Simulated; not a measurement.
# Charge state 0 of W_Na in Na2WO4 (Fd-3m)

One charge state (0) of a antisite in Na2WO4 (Fd-3m), run in a cell of 56 host atoms with 1 Na taken out and 1 W put in.

Program: an electronic-structure code. Level of theory: plane-wave PAW DFT, PBEsol; relaxation and single points of a defect supercell. Results are calculated unless marked as measured.

### 1. Set-up

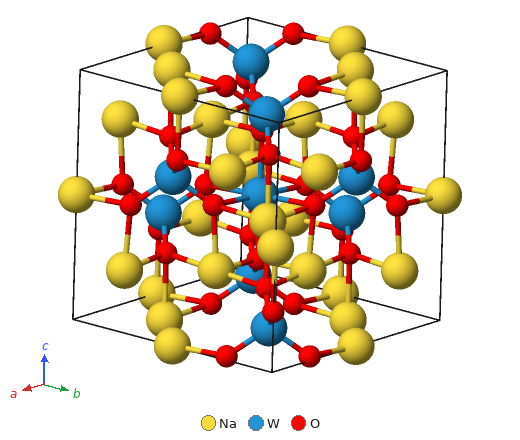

The starting structure, seen from a free direction (sodium yellow, tungsten blue, oxygen red). Some periodic images of atoms are drawn too.

The cell holds 56 atoms: 15 Na, 9 W and 32 O. Cell: a = 9.109 Å, b = 9.109 Å, c = 9.109 Å, α = 90.0°, β = 90.0°, γ = 90.0°. It derives from Na2WO4 (space group Fd-3m). Nearest the centre at fractional (0.875, 0.375, 0.625): W11 at 0.00 Å, O39 at 2.39 Å, O47 at 2.39 Å, O28 at 2.39 Å, O43 at 2.39 Å, O55 at 2.39 Å, O29 at 2.39 Å, Na3 at 3.22 Å.

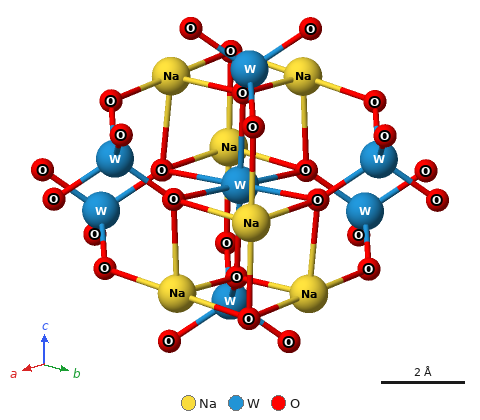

The atoms within 5 Å of the centre.

Known beforehand: the electronic dielectric constant, 2.87, and the static one, 6.09, from a response run on this crystal (DFPT, PBEsol) at that run's own cell.

The cell's shortest repeat is 9.1 Å.

The total moment is held at 1 μB.

### 2. Relaxation, PBEsol

Random displacements of about 0.05 Å break the site symmetry at the start, so that the relaxation can reach a distorted minimum if there is one. Forces are taken at one point at (¼, ¼, ¼). The electron count is odd, so at least one spin is unpaired; this run locks the moment at 1 μB.

Input file q0_M1.relax/input.yaml:

```yaml
crystal:
  lattice:
    - [9.1091061, 0.0, 0.0]
    - [0.0, 9.1091061, 0.0]
    - [0.0, 0.0, 9.1091061]
  atoms:
    - { symbol: Na, position: [0.125, 0.375, 0.375] }
    - { symbol: Na, position: [0.125, 0.875, 0.875] }
    - { symbol: Na, position: [0.625, 0.375, 0.875] }
    - { symbol: Na, position: [0.625, 0.875, 0.375] }
    - { symbol: Na, position: [0.375, 0.125, 0.375] }
    - { symbol: Na, position: [0.375, 0.625, 0.875] }
    - { symbol: Na, position: [0.875, 0.125, 0.875] }
    - { symbol: Na, position: [0.875, 0.625, 0.375] }
    - { symbol: Na, position: [0.375, 0.375, 0.125] }
    - { symbol: Na, position: [0.375, 0.875, 0.625] }
    - { symbol: W, position: [0.875, 0.375, 0.625] }
    - { symbol: Na, position: [0.875, 0.875, 0.125] }
    - { symbol: Na, position: [0.125, 0.125, 0.125] }
    - { symbol: Na, position: [0.125, 0.625, 0.625] }
    - { symbol: Na, position: [0.625, 0.125, 0.625] }
    - { symbol: Na, position: [0.625, 0.625, 0.125] }
    - { symbol: W, position: [0.25, 0.25, 0.75] }
    - { symbol: W, position: [0.25, 0.75, 0.25] }
    - { symbol: W, position: [0.75, 0.25, 0.25] }
    - { symbol: W, position: [0.75, 0.75, 0.75] }
    - { symbol: W, position: [0.0, 0.0, 0.5] }
    - { symbol: W, position: [0.0, 0.5, 0.0] }
    - { symbol: W, position: [0.5, 0.0, 0.0] }
    - { symbol: W, position: [0.5, 0.5, 0.5] }
    - { symbol: O, position: [0.36328797, 0.13671203, 0.63671203] }
    - { symbol: O, position: [0.36328797, 0.63671203, 0.13671203] }
    - { symbol: O, position: [0.86328797, 0.13671203, 0.13671203] }
    - { symbol: O, position: [0.86328797, 0.63671203, 0.63671203] }
    - { symbol: O, position: [0.13671203, 0.36328797, 0.63671203] }
    - { symbol: O, position: [0.13671203, 0.86328797, 0.13671203] }
    - { symbol: O, position: [0.63671203, 0.36328797, 0.13671203] }
    - { symbol: O, position: [0.63671203, 0.86328797, 0.63671203] }
    - { symbol: O, position: [0.13671203, 0.13671203, 0.86328797] }
    - { symbol: O, position: [0.13671203, 0.63671203, 0.36328797] }
    - { symbol: O, position: [0.63671203, 0.13671203, 0.36328797] }
    - { symbol: O, position: [0.63671203, 0.63671203, 0.86328797] }
    - { symbol: O, position: [0.36328797, 0.36328797, 0.86328797] }
    - { symbol: O, position: [0.36328797, 0.86328797, 0.36328797] }
    - { symbol: O, position: [0.86328797, 0.36328797, 0.36328797] }
    - { symbol: O, position: [0.86328797, 0.86328797, 0.86328797] }
    - { symbol: O, position: [0.38671203, 0.11328797, 0.11328797] }
    - { symbol: O, position: [0.38671203, 0.61328797, 0.61328797] }
    - { symbol: O, position: [0.88671203, 0.11328797, 0.61328797] }
    - { symbol: O, position: [0.88671203, 0.61328797, 0.11328797] }
    - { symbol: O, position: [0.11328797, 0.38671203, 0.11328797] }
    - { symbol: O, position: [0.11328797, 0.88671203, 0.61328797] }
    - { symbol: O, position: [0.61328797, 0.38671203, 0.61328797] }
    - { symbol: O, position: [0.61328797, 0.88671203, 0.11328797] }
    - { symbol: O, position: [0.11328797, 0.11328797, 0.38671203] }
    - { symbol: O, position: [0.11328797, 0.61328797, 0.88671203] }
    - { symbol: O, position: [0.61328797, 0.11328797, 0.88671203] }
    - { symbol: O, position: [0.61328797, 0.61328797, 0.38671203] }
    - { symbol: O, position: [0.38671203, 0.38671203, 0.38671203] }
    - { symbol: O, position: [0.38671203, 0.88671203, 0.88671203] }
    - { symbol: O, position: [0.88671203, 0.38671203, 0.88671203] }
    - { symbol: O, position: [0.88671203, 0.88671203, 0.38671203] }
  host:
    repeats: [1, 1, 1]
    atoms:
      - { symbol: Na, position: [0.125, 0.375, 0.375] }
      - { symbol: Na, position: [0.125, 0.875, 0.875] }
      # ... 54 more atoms of the perfect host
basis:
  ecutwfc: 420
  xc_grid: 2
hamiltonian:
  xc: pbesol
kpoints:
  mp_grid: { grid: [1, 1, 1], shift: [0.25, 0.25, 0.25] }
magnetization:
  spin_polarized: true
  initial_magnetization: 1
  spin_locking: { lock_magnetization: hard }
scf:
  occupations: { method: fixed }
  max_iter: 60
output:
  forces: true
  charged_corrections:
    epsilon: 2.87
    static_epsilon: 6.09
    defect_position: [0.875, 0.375, 0.625]
relax:
  f_tol: 0.02
  max_steps: 80
  random_displacement: { amplitude: 0.05, seed: 37 }
checkpoint:
  write: "../q0_M1.relax.run"
  compress: false
  write_wavefunctions: true
  write_every: 100000
```

Launch:

```console
$ dft run input.yaml --threads 4 --pin off --max-ram 7536MiB --backend cpu --events-out ev --progress --plain --runs-dir out
```

Numbers of over 12 decimals in the logs are rounded to 6 here.

The log of the run:

```text
[... repeated set-up lines and file paths are left out, and long positions are rounded to six places ...]
Engine: dft, aarch64-unknown-linux-gnu
Pseudopotentials: kind: paw
Pseudopotential: Na, paw, valence charge 9, recommended cutoff 420 eV (normal), Na.paw
Pseudopotential: W, paw, valence charge 14, recommended cutoff 420 eV (normal), W.paw
Pseudopotential: O, paw, valence charge 6, recommended cutoff 420 eV (normal), O.paw
Functional definition: PBEsol
  exchange = pbesol_x
  correlation = pbesol_c
Crystal: 56 atoms, lattice volume = 755.835 Å³
Basis set: ecut = 420 eV, 14771 PW (Γ), exchange–correlation on 128×128×128 points (8 copies of the dense FFT grid, shifted against one another)
Bands: 283, of which v1, the nominal top of the filled ones, is band 227 counted from 1 (226 counted from 0)
Symmetry: 1 space group operations
k-points: 1
Non-local potential: Na, projectors of the file, l = 0: 3, l = 1: 2, l = 2: 1
Non-local potential: W, projectors of the file, l = 0: 3, l = 1: 2, l = 2: 2, l = 3: 1
Non-local potential: O, projectors of the file, l = 0: 2, l = 1: 2, l = 2: 1
PAW form: soft (Blöchl's): semilocal exchange-correlation on the pseudo side does not see the compensation charge
PAW frozen core: Na, regenerated for the run's functional, and the local potential with it (the file was generated under x = pbe(κ = 0.804, μ = 0.219515), c = pbe(β = 0.066725))
PAW frozen core: W, regenerated for the run's functional, and the local potential with it (the file was generated under x = pbe(κ = 0.804, μ = 0.219515), c = pbe(β = 0.066725))
PAW frozen core: O, regenerated for the run's functional, and the local potential with it (the file was generated under x = pbe(κ = 0.804, μ = 0.219515), c = pbe(β = 0.066725))
PAW one-centre angular grid: Na, 110 points (default); XC on 64 Gauss nodes
PAW one-centre angular grid: W, 590 points (default); XC on 64 Gauss nodes
PAW one-centre angular grid: O, 110 points (default); XC on 64 Gauss nodes
Initial density: superposition of atomic densities (chi_scale 0.1, normalization cell, long waves kept (reshape's long-wave potential 0.36 eV rms))
Starting moments: Σ|m| = 1 μB on 56 of 56 sites
Initial wavefunctions: pseudopotential atomic-orbital guess
Functional: x = pbesol(κ = 0.804, μ = 0.123457), c = pbesol(β = 0.046)
SCF iter   1: F=—  HF=-132478.883969 eV  |F-HF|=—  |Δ(HF+E_count)|=         —  Δρ=5.83e-2 (↑5.67e-2 ↓5.83e-2)  dr2=1.87e2  dr2_m=2.70e-1  M=1.000 μB ∫|m|=1.045 μB  β_m=0.30  ethr=3.10e-3  ⟨swp⟩=5.0  Hψ=1445  notcnv=0  defer=104
preconditioner: auto → Resta (q_TF=auto, 2.505 Å⁻¹)  ε∞=3.9  [insulator: Δε(μ)=0.035 eV  Ē_g=12.883 eV  n_scr=202 (ndim 8)  ℏωp=21.8 eV  f_vac=0.000  ε∞_Penn≈3.9]
spin=Collinear: Resta preconditioning applied to the charge; magnetization (m = ρ↑ − ρ↓) channel mixes plain (no charge-response kernel on spin).
SCF iter   2: F=—  HF=-132441.981315 eV  |F-HF|=—  |Δ(HF+E_count)|=    3.69e1  Δρ=3.24e-2 (↑3.11e-2 ↓3.24e-2)  dr2=5.31e1  dr2_m=1.34e-1  M=1.000 μB ∫|m|=1.070 μB  β_m=0.43  ethr=3.10e-3  ⟨swp⟩=3.0  Hψ=983  notcnv=0  defer=100
SCF iter   3: F=—  HF=-132426.916933 eV  |F-HF|=—  |Δ(HF+E_count)|=    1.51e1  Δρ=1.26e-2 (↑1.23e-2 ↓1.26e-2)  dr2=6.66e0  dr2_m=3.32e-2  M=1.000 μB ∫|m|=1.134 μB  β_m=0.57  ethr=3.10e-3  ⟨swp⟩=3.0  Hψ=1528  notcnv=0  defer=109
SCF iter   4: F=—  HF=-132424.575490 eV  |F-HF|=—  |Δ(HF+E_count)|=    2.34e0  Δρ=4.88e-3 (↑4.88e-3 ↓4.83e-3)  dr2=1.09e0  dr2_m=7.16e-3  M=1.000 μB ∫|m|=1.182 μB  β_m=0.67  ethr=1.47e-3  ⟨swp⟩=3.0  Hψ=671  notcnv=0  defer=107
SCF iter   5: F=—  HF=-132424.367060 eV  |F-HF|=—  |Δ(HF+E_count)|=   2.08e-1  Δρ=4.06e-3 (↑3.53e-3 ↓4.06e-3)  dr2=6.69e-1  dr2_m=2.51e-3  M=1.000 μB ∫|m|=1.293 μB  β_m=0.57  ethr=2.40e-4  ⟨swp⟩=3.0  Hψ=1016  notcnv=0  defer=108
SCF iter   6: F=—  HF=-132424.287467 eV  |F-HF|=—  |Δ(HF+E_count)|=   7.96e-2  Δρ=1.21e-3 (↑1.18e-3 ↓1.21e-3)  dr2=7.09e-2  dr2_m=3.67e-4  M=1.000 μB ∫|m|=1.245 μB  β_m=0.60  ethr=1.48e-4  ⟨swp⟩=4.0  Hψ=837  notcnv=0  defer=109
SCF iter   7: F=—  HF=-132424.292052 eV  |F-HF|=—  |Δ(HF+E_count)|=   4.59e-3  Δρ=8.51e-4 (↑7.83e-4 ↓8.51e-4)  dr2=1.93e-2  dr2_m=2.43e-4  M=1.000 μB ∫|m|=1.273 μB  β_m=0.58  ethr=1.56e-5  ⟨swp⟩=3.0  Hψ=619  notcnv=0  defer=109
SCF iter   8: F=—  HF=-132424.293719 eV  |F-HF|=—  |Δ(HF+E_count)|=   1.67e-3  Δρ=3.36e-4 (↑2.28e-4 ↓3.36e-4)  dr2=1.77e-3  dr2_m=1.21e-4  M=1.000 μB ∫|m|=1.273 μB  β_m=0.55  ethr=4.26e-6  ⟨swp⟩=3.0  Hψ=730  notcnv=0  defer=109
SCF iter   9: F=—  HF=-132424.296170 eV  |F-HF|=—  |Δ(HF+E_count)|=   2.45e-3  Δρ=1.79e-4 (↑8.60e-5 ↓1.79e-4)  dr2=2.49e-4  dr2_m=6.04e-5  M=1.000 μB ∫|m|=1.277 μB  β_m=0.78  ethr=3.92e-7  ⟨swp⟩=2.0  Hψ=912  notcnv=0  defer=109
SCF iter  10: F=—  HF=-132424.296463 eV  |F-HF|=—  |Δ(HF+E_count)|=   2.92e-4  Δρ=1.49e-4 (↑9.51e-5 ↓1.49e-4)  dr2=3.03e-4  dr2_m=3.31e-5  M=1.000 μB ∫|m|=1.278 μB  β_m=0.76  ethr=5.49e-8  ⟨swp⟩=3.0  Hψ=956  notcnv=0  defer=109
SCF iter  11: F=—  HF=-132424.296491 eV  |F-HF|=—  |Δ(HF+E_count)|=   2.85e-5  Δρ=1.15e-4 (↑5.87e-5 ↓1.15e-4)  dr2=1.40e-4  dr2_m=2.36e-5  M=1.000 μB ∫|m|=1.278 μB  β_m=0.80  ethr=5.49e-8  ⟨swp⟩=3.0  Hψ=903  notcnv=0  defer=109
SCF iter  12: F=—  HF=-132424.296533 eV  |F-HF|=—  |Δ(HF+E_count)|=   4.22e-5  Δρ=8.08e-5 (↑3.03e-5 ↓8.08e-5)  dr2=4.73e-5  dr2_m=1.31e-5  M=1.000 μB ∫|m|=1.278 μB  β_m=0.90  ethr=3.09e-8  ⟨swp⟩=3.0  Hψ=903  notcnv=0  defer=109
SCF iter  13: F=—  HF=-132424.296576 eV  |F-HF|=—  |Δ(HF+E_count)|=   4.27e-5  Δρ=4.63e-5 (↑3.77e-5 ↓4.63e-5)  dr2=3.13e-5  dr2_m=5.14e-6  M=1.000 μB ∫|m|=1.277 μB  β_m=0.95  ethr=1.05e-8  ⟨swp⟩=3.5  Hψ=1078  notcnv=0  defer=109
SCF iter  14: F=—  HF=-132424.296604 eV  |F-HF|=—  |Δ(HF+E_count)|=   2.83e-5  Δρ=4.90e-5 (↑2.47e-5 ↓4.90e-5)  dr2=2.24e-5  dr2_m=4.79e-6  M=1.000 μB ∫|m|=1.276 μB  β_m=0.91  ethr=6.91e-9  ⟨swp⟩=3.0  Hψ=903  notcnv=0  defer=109
SCF iter  15: F=—  HF=-132424.296617 eV  |F-HF|=—  |Δ(HF+E_count)|=   1.30e-5  Δρ=3.71e-5 (↑1.76e-5 ↓3.71e-5)  dr2=1.11e-5  dr2_m=3.23e-6  M=1.000 μB ∫|m|=1.275 μB  β_m=0.95  ethr=4.94e-9  ⟨swp⟩=3.5  Hψ=904  notcnv=0  defer=109
SCF iter  16: F=—  HF=-132424.296631 eV  |F-HF|=—  |Δ(HF+E_count)|=   1.38e-5  Δρ=2.91e-5 (↑1.79e-5 ↓2.91e-5)  dr2=7.91e-6  dr2_m=2.00e-6  M=1.000 μB ∫|m|=1.274 μB  β_m=0.98  ethr=2.21e-9  ⟨swp⟩=5.0  Hψ=1674  notcnv=0
SCF iter  17: F=—  HF=-132424.296639 eV  |F-HF|=—  |Δ(HF+E_count)|=   8.23e-6  Δρ=3.22e-5 (↑2.19e-5 ↓3.22e-5)  dr2=1.43e-5  dr2_m=1.65e-6  M=1.000 μB ∫|m|=1.273 μB  β_m=0.91  ethr=1.75e-9  ⟨swp⟩=4.5  Hψ=1662  notcnv=0
[...]
relax step   3: F+E_penalty+E_count = -132427.17018045 eV  Δ(F+E_penalty+E_count) = -5.905e-1 eV  max|allowed force component| = 5.074e-1 eV/Å  Δτ_max = 0.1971 Å  (9 SCF iters, dr2 threshold 1.00e-4 eV, accepted)
relax step   4: F+E_penalty+E_count = -132427.23881416 eV  Δ(F+E_penalty+E_count) = -6.863e-2 eV  max|allowed force component| = 1.199e-1 eV/Å  Δτ_max = 0.0493 Å  (10 SCF iters, dr2 threshold 3.07e-5 eV, accepted)
relax step   5: F+E_penalty+E_count = -132427.23937943 eV  Δ(F+E_penalty+E_count) = -5.653e-4 eV  max|allowed force component| = 1.985e-1 eV/Å  Δτ_max = 0.0321 Å  (11 SCF iters, dr2 threshold 8.99e-7 eV, accepted)
relax step   6: F+E_penalty+E_count = -132427.25140833 eV  Δ(F+E_penalty+E_count) = -1.203e-2 eV  max|allowed force component| = 4.875e-2 eV/Å  Δτ_max = 0.0204 Å  (10 SCF iters, dr2 threshold 2.46e-6 eV, accepted)
relax step   7: F+E_penalty+E_count = -132427.25278109 eV  Δ(F+E_penalty+E_count) = -1.373e-3 eV  max|allowed force component| = 3.890e-2 eV/Å  Δτ_max = 0.0060 Å  (13 SCF iters, accepted)
relax step   8: F+E_penalty+E_count = -132427.25295431 eV  Δ(F+E_penalty+E_count) = -1.732e-4 eV  max|allowed force component| = 3.453e-2 eV/Å  Δτ_max = 0.0089 Å  (13 SCF iters, accepted)
relax step   9: F+E_penalty+E_count = -132427.25348785 eV  Δ(F+E_penalty+E_count) = -5.335e-4 eV  max|allowed force component| = 1.553e-2 eV/Å  Δτ_max = 0.0044 Å  (9 SCF iters, dr2 threshold 7.59e-7 eV, accepted)
iter 1 solved again at ethr=2.84e-11 eV; its pass at ethr=3.10e-3 eV (dr2=1.29e-7 eV) is discarded
SCF iter   1: F=—  HF=-132427.253488 eV  |F-HF|=—  |Δ(HF+E_count)|=         —  Δρ=2.00e-6 (↑1.80e-6 ↓2.00e-6)  dr2=1.29e-7  dr2_m=4.10e-9  M=1.000 μB ∫|m|=1.233 μB  β_m=0.30  ethr=2.84e-11  ⟨swp⟩=1.0  Hψ=1378  notcnv=0  defer=97
iter 2 did not close the SCF: its close was put off for a magnetic moment that had not settled (scf_convergence_deferred on its scf_iter line)
SCF iter   2: F=-132427.253488 eV  HF=-132427.253488 eV  |F-HF|=2.74e-9  |Δ(HF+E_count)|=   1.65e-8  Δρ=1.75e-6 (↑8.59e-7 ↓1.75e-6)  dr2=1.59e-8  dr2_m=8.32e-9  M=1.000 μB ∫|m|=1.233 μB  β_m=0.35  ethr=2.21e-11  ⟨swp⟩=1.5  Hψ=1240  notcnv=0
iter 3 did not close the SCF: its close was put off for a magnetic moment that had not settled (scf_convergence_deferred on its scf_iter line)
SCF iter   3: F=-132427.253488 eV  HF=-132427.253488 eV  |F-HF|=5.47e-9  |Δ(HF+E_count)|=   5.30e-9  Δρ=1.77e-6 (↑6.22e-7 ↓1.77e-6)  dr2=1.21e-8  dr2_m=8.38e-9  M=1.000 μB ∫|m|=1.233 μB  β_m=0.68  ethr=3.52e-12  ⟨swp⟩=1.5  Hψ=1441  notcnv=0
iter 4 did not close the SCF: its close was put off for a magnetic moment that had not settled (scf_convergence_deferred on its scf_iter line)
SCF iter   4: F=-132427.253488 eV  HF=-132427.253488 eV  |F-HF|=9.84e-9  |Δ(HF+E_count)|=   1.25e-8  Δρ=1.62e-6 (↑5.90e-7 ↓1.62e-6)  dr2=2.31e-8  dr2_m=6.23e-9  M=1.000 μB ∫|m|=1.233 μB  β_m=0.84  ethr=2.66e-12  ⟨swp⟩=1.0  Hψ=1483  notcnv=0
SCF iter   5: F=—  HF=-132427.253488 eV  |F-HF|=—  |Δ(HF+E_count)|=   3.02e-8  Δρ=1.45e-6 (↑1.45e-6 ↓1.36e-6)  dr2=1.39e-7  dr2_m=5.43e-10  M=1.000 μB ∫|m|=1.233 μB  β_m=0.58  ethr=2.66e-12  ⟨swp⟩=3.5  Hψ=1196  notcnv=0  defer=97  recentre
SCF iter   6: F=-132427.253488 eV  HF=-132427.253488 eV  |F-HF|=6.40e-10  |Δ(HF+E_count)|=   1.40e-8  Δρ=2.16e-7 (↑1.71e-7 ↓2.16e-7)  dr2=1.07e-9  dr2_m=5.12e-11  M=1.000 μB ∫|m|=1.233 μB  ethr=2.66e-12  ⟨swp⟩=1.0  Hψ=1677  notcnv=0
SCF 10 converged in 6 iterations: F = -132427.253488 eV  dr2 = 1.07e-9
relax step  10: F+E_penalty+E_count = -132427.25348797 eV  Δ(F+E_penalty+E_count) = -1.260e-7 eV  max|allowed force component| = 1.565e-2 eV/Å  Δτ_max = 0.0000 Å  (6 SCF iters, accepted)
NSCF: frozen V_eff on 1 k-points
the band table was solved once a step of the walk had ended and its energy, with any forces and stress, was formed, with the checks that follow a solve (2272 applications of the Hamiltonian). They found nothing against the state; [...]
SCF converged after 6 iterations
Stability checked in part: among states of this total moment the steps that led to this state did not find it unstable. No probe was made; neither looks for a lower state of another moment (fixed_total_moment; see scf.lower_state_search)
Magnetization: 1.0000 μB (227.0000 up, 226.0000 down)
Absolute magnetization: 1.2415 μB (∫|ρ↑−ρ↓|, with the PAW one-centre terms)
Spin contamination: 0.0192 ħ² per cell (⟨S²⟩ above its minimum at these occupations)
Per-site moments (μB) at R_I (Å): [(0.000219304, 0.976305), (0.000106867, 0.960499), (0.000219258, 0.976319), [... 53 left out ...]
Free energy (F): -132427.253488 eV
Harris-Foulkes:  -132427.253488 eV  (|F-HF|=6.40e-10)
Internal energy: -132427.253488 eV  (E = F + TS)
E sigma→0 (E₀):  -132427.253488 eV
Fermi energy:    9.030496 (↑ 8.824806, ↓ 9.030496) eV
--- Per-component energies (eV) ---
  E_band       = -5747.528324
  E_kinetic    = 11423.061078
  E_local      = -40130.630910  (includes V_loc(G=0)·N_el)
  E_nonlocal   = 3311.641677
  E_hartree    = 14181.334803
  E_xc         = -5273.203568
  E_vxc        = -5853.944867  (∫ρ·V_xc dr)
  E_paw        = -84595.176947  (= ΣΔE_a)
  E_vpaw       = -2860.403337  (= ΣTr[D̂ρ^β])
  E_aug_tail   = 0.078295  (compensation charges beyond the density's cutoff)
  E_ewald      = -31348.303665
  E_core_change = 3.945749  (= ΣΔE_core)
  E_smearing   = -0.000000  (= −TS)
  E_closure    = 0.000000  (closes the sum)
  Σ components = -132427.253488   (vs F -132427.253488, Δ=0.00e0)
--- Forces (eV/Å), atoms counted from 1 ---
  atom   1  Na    -0.00161598     0.00040897    -0.00375988
  atom   2  Na    -0.00066355    -0.00046380     0.00132327
  atom   3  Na     0.00306566    -0.00040045     0.00402091
  [... 4 atoms left out ...]
  atom   8  Na    -0.00245681    -0.00183090     0.00042139
  [... 2 atoms left out ...]
  atom  11  W      0.00022531     0.00052880    -0.00053501
  [... 3 atoms left out ...]
  atom  15  Na     0.00151025    -0.00334513     0.00276314
  [... 12 atoms left out ...]
  atom  28  O      0.00927648    -0.00758129    -0.00915559
  atom  29  O      0.00632366    -0.00290760     0.00527185
  [... 9 atoms left out ...]
  atom  39  O      0.00275886     0.00336703     0.00352367
  [... 3 atoms left out ...]
  atom  43  O     -0.00993938     0.00625605     0.00720376
  [... 3 atoms left out ...]
  atom  47  O     -0.00808143     0.00518244    -0.00576905
  [... 7 atoms left out ...]
  atom  55  O     -0.00349356    -0.00293444    -0.00224601
  [... 1 atom left out ...]
  max |Σ_I F_I| component: 8.25e-6 eV/Å
--- Band table (eV) ---
  k-point 0 ↑: bands = ["-68.0991", "-68.0985", "-68.0905", "-68.0899", [... 275 left out ...] "14.2039", "14.2909", "14.6859", "14.8166"]
  k-point 0 ↓: bands = ["-68.0994", "-68.0987", "-68.0661", "-68.0655", [... 275 left out ...] "14.2728", "14.3287", "14.6947", "14.8342"]
--- Relaxed structure (10 steps of the walk, 10 accepted, 0 SCFs on fresh bases) ---
  F+E_penalty+E_count = -132427.25348797 eV   max|allowed force component| = 1.565e-2 eV/Å
  atoms:
    - { symbol: Na, position: [0.126622, 0.376754, 0.376857] }
    - { symbol: Na, position: [0.125611, 0.874986, 0.876089] }
    - { symbol: Na, position: [0.622698, 0.374181, 0.873464] }
    [... 4 atoms left out ...]
    - { symbol: Na, position: [0.876481, 0.627394, 0.376140] }
    [... 2 atoms left out ...]
    - { symbol: W, position: [0.874696, 0.375468, 0.625186] }
    [... 3 atoms left out ...]
    - { symbol: Na, position: [0.625689, 0.127244, 0.625303] }
    [... 12 atoms left out ...]
    - { symbol: O, position: [0.851429, 0.604365, 0.645887] }
    - { symbol: O, position: [0.103458, 0.352615, 0.645850] }
    [... 9 atoms left out ...]
    - { symbol: O, position: [0.852440, 0.353513, 0.395217] }
    [... 3 atoms left out ...]
    - { symbol: O, position: [0.898004, 0.146595, 0.604448] }
    [... 3 atoms left out ...]
    - { symbol: O, position: [0.645937, 0.398330, 0.604491] }
    [... 7 atoms left out ...]
    - { symbol: O, position: [0.896999, 0.397450, 0.855122] }
    [... 1 atom left out ...]
```

Run time: 6.7 min. Hardware: 4 threads of Arm Neoverse V2, shared host; peak memory 2.5 GiB.

(Part 1 of 2 ends here.)

[Logs are printed without paths, hosts, clocks, repeated set-up lines and the standing remarks that a program may print on its own settings, such as how far it seeks lower states.]

[Hosts, paths, dates, database ids (printed as entryN), source tags and the programs' standing remarks are cut or masked in the printed files.]

[A defect's name tells the site on which it was built; relaxed atoms can leave that site.]

[For some hosts the program warned that the k-mesh of the response run may be too coarse for force constants and the static dielectric constant; such warnings are not shown here.]
